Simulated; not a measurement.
# Where Nb_Mg puts its levels in the gap of MgF2 (P4_2/mnm), part 2 of 2

Charge states of Nb_Mg in MgF2 (P4_2/mnm), set against the band edges. Model: a cell of 72 host atoms with 1 Mg taken out and 1 Nb put in.

Place-levels on PBEsol runs: charge-transition levels and formation energies with image-charge correction and potential alignment at the atomic sites; PAW set soft_1.

So far: The structure; What was run first.

## (3) Placing the levels, PBEsol

A charged cell interacts with its images and the background, and its potential has another zero than the host's. place-levels removes the first by a point-charge model, screened by the static dielectric constant since the ions have relaxed around the charge, and the second by comparing potentials at atoms far from the defect.

The host is a run of the defect-free crystal in the same cutoffs, grids and k-points, so that basis and sampling errors cancel in part in the differences. Its band edges come from a run of the primitive cell that searches the zone for them. The host is run in a cell of 18 atoms on a matching mesh. Chemical potentials are energies per atom of Mg (hcp) and Nb (bcc), run with the same functional and cutoff.

The input, levels.point.yaml:

```yaml
host:
  run: host.point.run
  levels_from: { run: edges.point.run }
states: [qm1.point.run, qm1_M4.point.run, qm1_M2.point.run, q0_M1.point.run, q0_M3.point.run, qp1.point.run, qp1_M2.point.run, qp2_M1.point.run]
geometry_from:
  qm1.point.run: qm1.relax_smeared.run
  qm1_M4.point.run: qm1_M4.relax.run
  qm1_M2.point.run: qm1_M2.relax.run
  q0_M1.point.run: q0_M1.relax.run
  q0_M3.point.run: q0_M3.relax.run
  qp1.point.run: qp1.relax_smeared.run
  qp1_M2.point.run: qp1_M2.relax.run
  qp2_M1.point.run: qp2_M1.relax.run
  host.point.run: host.relax.run
chemical_potentials:
  Mg:
    energy: -1912.054729
    dataset: "<sha256 of the dataset>"
  Nb:
    energy: -4495.485489
    dataset: "<sha256 of the dataset>"
epsilon: [2.03, 2.03, 2.06]
static_epsilon: [5.73, 5.73, 4.84]
vertical:
  - { from: qm1.point.run, to: qm1.point_neutral.run }
  - { from: qm1_M4.point.run, to: qm1_M4.point_neutral.run }
  - { from: qm1_M2.point.run, to: qm1_M2.point_neutral.run }
  - { from: qp1.point.run, to: qp1.point_neutral.run }
  - { from: qp1_M2.point.run, to: qp1_M2.point_neutral.run }
  - { from: qp2_M1.point.run, to: qp2_M1.point_neutral.run }
```

On the command line:

```sh
$ dft place-levels levels.point.yaml -- --threads 4 --pin off --max-ram 15073MiB
```

The program printed:

```text
[... repeated set-up lines and file paths are left out, and long positions are rounded to six places ...]
(+2/+1) 3.037 eV above the valence edge, 3.851 eV under the conduction edge
(+1/0) 5.127 eV above the valence edge, 1.760 eV under the conduction edge
(0/-1) 6.935 eV above the valence edge (+7.698 eV without the band-filling correction), in the conduction band
formation energy of charge +2: -2.318 eV with the Fermi level at the valence edge
formation energy of charge +1: +0.719 eV with the Fermi level at the valence edge
formation energy of charge 0: +5.846 eV with the Fermi level at the valence edge
formation energy of charge -1: +12.781 eV with the Fermi level at the valence edge
vertical -1 to 0: no energy, since no alignment is typed
  the change from vertical[0].from (qm1.point.run) to vertical[0].to (qm1.point_neutral.run): by its spins about the atoms it stands at 0.500 0.500 0.667, with an rms radius of about 1.7 Å (1.0 0.9 1.1 Å across the planes of the cell's vectors); [...]
vertical -1 to 0: no energy, since no alignment is typed
  the change from vertical[1].from (qm1_M4.point.run) to vertical[1].to (qm1_M4.point_neutral.run): by its potential at epsilon [2.03, 2.03, 2.06] it stands at 0.501 0.499 0.666, with an rms radius of about 6.0 Å (3.5 3.5 3.4 Å across the planes of the cell's [...]
vertical -1 to 0: no energy, since no alignment is typed
  the change from vertical[2].from (qm1_M2.point.run) to vertical[2].to (qm1_M2.point_neutral.run): by its potential at epsilon [2.03, 2.03, 2.06] it stands at 0.501 0.500 0.664, with an rms radius of about 6.1 Å (3.6 3.7 3.2 Å across the planes of the cell's [...]
vertical +1 to 0: no energy, since no alignment is typed
  the change from vertical[3].from (qp1.point.run) to vertical[3].to (qp1.point_neutral.run): by its potential at epsilon [2.03, 2.03, 2.06] it stands at 0.500 0.499 0.667, with an rms radius of about 2.5 Å (1.5 1.5 1.4 Å across the planes of the cell's [...]
vertical +1 to 0: no energy, since no alignment is typed
  the change from vertical[4].from (qp1_M2.point.run) to vertical[4].to (qp1_M2.point_neutral.run): by its potential at epsilon [2.03, 2.03, 2.06] it stands at 0.501 0.500 0.666, with an rms radius of about 2.6 Å (1.5 1.5 1.4 Å across the planes of the cell's [...]
vertical +2 to 0: no energy, since no alignment is typed
  the change from vertical[5].from (qp2_M1.point.run) to vertical[5].to (qp2_M1.point_neutral.run): by its potential at epsilon [2.03, 2.03, 2.06] it stands at 0.500 0.499 0.667, with an rms radius of about 3.3 Å (1.9 1.9 1.9 Å across the planes of the cell's [...]
  edges by pbesol of host.levels_from (edges.point.run), its mesh sampled to repeats of 27.57 Å (the valence edge +0.099 eV and the conduction edge -0.585 eV from those of the host's own run), gap 6.887 eV; the host is sampled to repeats of 26.12 Å
  the defect's cells are sampled to repeats of 26.12 Å, like sampling
  charge +2: -87020.9308 eV with its correction of +2.094 eV, at epsilon [5.73, 5.73, 4.84], aligned at sites: +0.2333 eV, mean over 37 atomic sites at or beyond 4.60 Å from the defect at [0.5000, 0.5000, 0.6667], with +0.000000 for the charge's moments and [...]
  charge +1: -87015.6890 eV with its correction of +0.656 eV, at epsilon [5.73, 5.73, 4.84], aligned at sites: +0.2486 eV, mean over 37 atomic sites at or beyond 4.60 Å from the defect at [0.5000, 0.5000, 0.6667], with +0.000000 for the charge's moments and [...]
  charge 0: +0.000 eV for its dipole among its images, +0.000 omitted
  charge -1: -86998.4534 eV with its correction of +0.027 eV, at epsilon [5.73, 5.73, 4.84], aligned at sites: +0.3800 eV, mean over 37 atomic sites at or beyond 4.60 Å from the defect at [0.5000, 0.5000, 0.6667], with +0.000000 for the charge's moments and [...]
  charge +1: states[5] (qp1.point.run) stands 0.787 eV higher, with a moment of 0.00 μB against 2.00
  states[5] (qp1.point.run): levels filled in part (TS 0.031 eV): its energy is of no whole electron's
  charge 0: states[3] (q0_M1.point.run) stands 0.594 eV higher, with a moment of 1.00 μB against 3.00
  charge -1: states[2] (qm1_M2.point.run) stands 0.051 eV higher, with a moment of 2.00 μB against 4.00
  charge -1: states[0] (qm1.point.run) stands 0.973 eV higher, with a moment of 0.00 μB against 4.00
  states[0] (qm1.point.run): levels filled in part (TS 0.011 eV): its energy is of no whole electron's
  of states[7] (qp2_M1.point.run): it parts from the run at its places by a charge that spreads by about 1.9 Å along one vector (1.6 Å or more is wide), by its potential at epsilon [2.03, 2.03, 2.06], taken for that of held ions (one typed too small widens [...]
  of states[6] (qp1_M2.point.run): its alignment with the host at atomic sites is doubtful: the mean over the far sites moves by +0.0709 eV from their farther parts to their nearer, more than 0.05 eV. [...]
  of states[4] (q0_M3.point.run): stability_check_not_made
  of states[1] (qm1_M4.point.run): it parts from the run at its places by a charge that spreads by about 3.5 Å along one vector (1.6 Å or more is wide), by its potential at epsilon [2.03, 2.03, 2.06], taken for that of held ions (one typed too small widens [...]
  of states[5] (qp1.point.run): its alignment with the host at atomic sites is doubtful: the mean over the far sites moves by +0.0739 eV from their farther parts to their nearer, more than 0.05 eV. [...]
  of states[2] (qm1_M2.point.run): it parts from the run at its places by a charge that spreads by about 3.7 Å along one vector (1.6 Å or more is wide), by its potential at epsilon [2.03, 2.03, 2.06], taken for that of held ions (one typed too small widens [...]
  of states[0] (qm1.point.run): its displacements don't fall off away from the defect: farther atoms stand 0.034 Å off the host's places. [...]
  vertical[0].from (qm1.point.run): levels filled in part (TS 0.011 eV): its energy is of no whole electron's
  of vertical[0].from (qm1.point.run): its displacements don't fall off away from the defect: farther atoms stand 0.034 Å off the host's places. [...]
  of vertical[0].to (qm1.point_neutral.run): its displacements don't fall off away from the defect: farther atoms stand 0.034 Å off the host's places. [...]
  of vertical[1].from (qm1_M4.point.run): stability_check_not_made; [...]
  of vertical[1].to (qm1_M4.point_neutral.run): stability_check_not_made
  of vertical[2].from (qm1_M2.point.run): it parts from the run at its places by a charge that spreads by about 3.7 Å along one vector (1.6 Å or more is wide), by its potential at epsilon [2.03, 2.03, 2.06], taken for that of held ions (one typed too small [...]
  vertical[3].from (qp1.point.run): levels filled in part (TS 0.031 eV): its energy is of no whole electron's
  of vertical[3].from (qp1.point.run): its displacements don't fall off away from the defect: farther atoms stand 0.02 Å off the host's places. [...]
  of vertical[3].to (qp1.point_neutral.run): its displacements don't fall off away from the defect: farther atoms stand 0.02 Å off the host's places. [...]
  of vertical[4].from (qp1_M2.point.run): its displacements don't fall off away from the defect: farther atoms stand 0.021 Å off the host's places. [...]
  vertical[4].to (qp1_M2.point_neutral.run): levels filled in part (TS 0.010 eV): its energy is of no whole electron's
  of vertical[4].to (qp1_M2.point_neutral.run): its displacements don't fall off away from the defect: farther atoms stand 0.021 Å off the host's places. [...]
  of vertical[5].from (qp2_M1.point.run): its displacements don't fall off away from the defect: farther atoms stand 0.034 Å off the host's places. [...]
  of vertical[5].to (qp2_M1.point_neutral.run): its displacements don't fall off away from the defect: farther atoms stand 0.034 Å off the host's places. [...]
```

Wall time 0.91 s (4 threads of Intel Xeon 6975P-C (Granite Rapids), shared host).

Levels between the charges placed, in eV above the valence top:

|  | gap (eV) | (+2/+1) | (+1/0) | (0/−1) |
| --- | --- | --- | --- | --- |
| PBEsol | 6.89 | 3.04 | 5.13 | 6.93 |

Corrections by state:

| charge | moment (μB) | image terms and alignment (eV) | band filling (eV) | ε used | over the lowest of its charge, as the program ranks them, band filling apart (eV) |
| --- | --- | --- | --- | --- | --- |
| +2 | 1.0 | 2.094 | - | principal values (4.84, 5.73, 5.73) | 0.000 |
| +1 | 2.0 | 0.656 | - | principal values (4.84, 5.73, 5.73) | 0.000 |
| 0 | 3.0 | 0.000 | - | - | 0.000 |
| −1 | 4.0 | 0.027 | -0.764 | principal values (4.84, 5.73, 5.73) | 0.000 |
| +1 | 0.0 | 0.658 | - | principal values (4.84, 5.73, 5.73) | 0.787 |
| 0 | 1.0 | 0.000 | - | - | 0.594 |
| −1 | 2.0 | 0.037 | - | principal values (4.84, 5.73, 5.73) | 0.051 |
| −1 | 0.0 | 0.092 | - | principal values (4.84, 5.73, 5.73) | 0.973 |

The charged structures listed were also run neutral, and place-levels reads from each pair, by the potential or the spins, how wide the charge is by which they differ; that can be the carrier of either run.

| charge | rms radius (Å) | spread where it is widest against the cell (Å) | wide from (Å) | reading |
| --- | --- | --- | --- | --- |
| +2 | 3.3 | 1.93 | 1.61 | wide |
| +1 | 2.6 | 1.54 | 1.61 | narrow |
| −1 | 6.0 | 3.50 | 1.61 | wide |

The neutral runs of these pairs need not share the spin of the lowest neutral state, and very wide values only mean spread over the cell.

From the program's caveats on the states, each cut to its opening words:

- charge +2 (1 μB): it parts from the run at its places by a charge that spreads by about 1.9 Å along one vector (1.6 Å or more is wide), by its potential at epsilon [2.03, 2.03, [...]
- charge +2 (1 μB): its alignment with the host at atomic sites is doubtful: the mean over the far sites moves by +0.1339 eV from their farther parts to their nearer, more than [...]
- charge +2 (1 μB), −1: its displacements don't fall off away from the defect: farther atoms stand 0.034 Å off the host's places
- charge +2 (1 μB), +1 (2 μB), 0 (3 μB), −1 (4 μB): flagged: stability check not made
- charge +1 (2 μB): its alignment with the host at atomic sites is doubtful: the mean over the far sites moves by +0.0709 eV from their farther parts to their nearer, more than [...]
- charge +1 (2 μB): its displacements don't fall off away from the defect: farther atoms stand 0.021 Å off the host's places
- charge −1 (4 μB): it parts from the run at its places by a charge that spreads by about 3.5 Å along one vector (1.6 Å or more is wide), by its potential at epsilon [2.03, 2.03, [...]
- charge −1 (4 μB): a band-filling correction moves a carrier to the host's band edge, which changes its energy by -0.764 eV
- charge +1: its alignment with the host at atomic sites is doubtful: the mean over the far sites moves by +0.0739 eV from their farther parts to their nearer, more than [...]
- charge +1: its displacements don't fall off away from the defect: farther atoms stand 0.02 Å off the host's places
- charge −1 (2 μB): it parts from the run at its places by a charge that spreads by about 3.7 Å along one vector (1.6 Å or more is wide), by its potential at epsilon [2.03, 2.03, [...]

The host's formation energy from the elements is -3.531 eV per atom; it sets how far the chemical potentials can move.

Limit set by the element alone; other compounds of these elements are not counted. Chemical potentials from the elements' reference states: F 0.00 eV, Mg -10.59 eV, Nb 0.00 eV. Formation energies (F-rich), with the Fermi level at the valence top and at the conduction bottom (gap 6.89 eV):

| charge | at valence top (eV) | at conduction bottom (eV) | correction included (eV) |
| --- | --- | --- | --- |
| +2 | -12.91 | 0.86 | 2.09 |
| +1 | -9.87 | -2.99 | 0.66 |
| 0 | -4.75 | -4.75 | 0.00 |
| −1 | 2.19 | -4.70 | -0.74 |

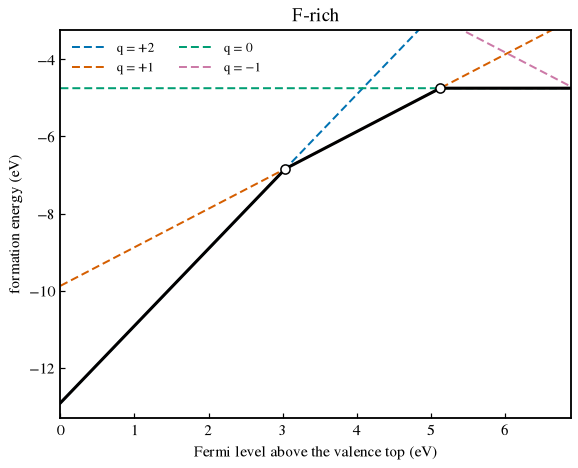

Formation energy against Fermi level; the thick line follows the lowest charge state and circles mark the transition levels.

Limit set by the element alone; other compounds of these elements are not counted. Chemical potentials from the elements' reference states: Mg 0.00 eV, F -5.30 eV, Nb 0.00 eV. Formation energies (Mg-rich), with the Fermi level at the valence top and at the conduction bottom (gap 6.89 eV):

| charge | at valence top (eV) | at conduction bottom (eV) | correction included (eV) |
| --- | --- | --- | --- |
| +2 | -2.32 | 11.46 | 2.09 |
| +1 | 0.72 | 7.61 | 0.66 |
| 0 | 5.85 | 5.85 | 0.00 |
| −1 | 12.78 | 5.89 | -0.74 |

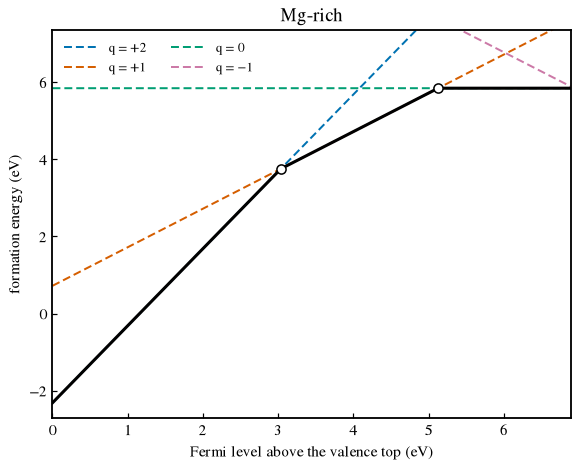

Formation energy against Fermi level; the thick line follows the lowest charge state and circles mark the transition levels.

## (4) Summary of results

```json
{
  "gap of the host": "6.89 eV (PBEsol)",
  "level (plus 2/plus 1)": "3.04 eV above the valence top",
  "level (plus 1/0)": "5.13 eV above the valence top",
  "level (0/minus 1)": "6.93 eV above the valence top, past the conduction bottom (7.70 eV above the valence top without the band-filling term)",
  "lowest of the charges placed, just above the valence top (0.02 eV)": "+2",
  "lowest of the charges placed, just below the conduction bottom (0.02 eV)": "0",
  "lowest formation energy at mid-gap of the charges run, F-rich": "-6.43 eV",
  "lowest formation energy at mid-gap of the charges run, Mg-rich": "4.16 eV"
}
```

What this shows: Of the charges placed (−1, 0, +1 and +2), the lowest changes at 3.04 eV (+2/+1) and 5.13 eV (+1/0) above the valence top, in a gap of 6.89 eV. Charges above +2 were not placed, so these runs say nothing of levels that involve them. States placed: +2 at 1 μB; +1 at 2 μB and 0 μB; 0 at 3 μB and 1 μB; −1 at 4 μB, 2 μB and 0 μB. Other spin states or structures, where not listed, weren't placed. The program finds carriers beyond a band edge of the host and adds a band-filling term at charge −1 (-0.76 eV); steps to such a charge show no bound level, and a defect level inside a band would be read the same way. Corrections reach 2.1 eV, so the cell is small for these charges and their levels are rough. Nb is taken at its element; compounds, which aren't counted here, bound the chemical potentials and would shift these formation energies. The lowest formation energy (F-rich) is negative across the gap, so the defect would form by itself: these chemical potentials lie beyond what competing compounds allow, or the host is unstable against it. The program doubts the alignment of potentials for at least one state, a sign that the cell is small. Limits: PBEsol makes the gap too small and tends to spread out bound carriers; where a gas molecule sets a chemical potential or the host's formation energy, its binding is uncorrected.

[Logs are printed without paths, hosts, clocks, repeated set-up lines and the standing remarks that a program may print on its own settings, such as how far it seeks lower states.]

[Hosts, paths, dates, database ids (printed as entryN), source tags and the programs' standing remarks are cut or masked in the printed files.]

[Where a table of states has a column of steps, it counts the stored structures, which are thinned; the runs took as many ionic steps or more.]

[A defect's name tells the site on which it was built; relaxed atoms can leave that site.]

[For some hosts the program warned that the k-mesh of the response run may be too coarse for force constants and the static dielectric constant; such warnings are not shown here.]
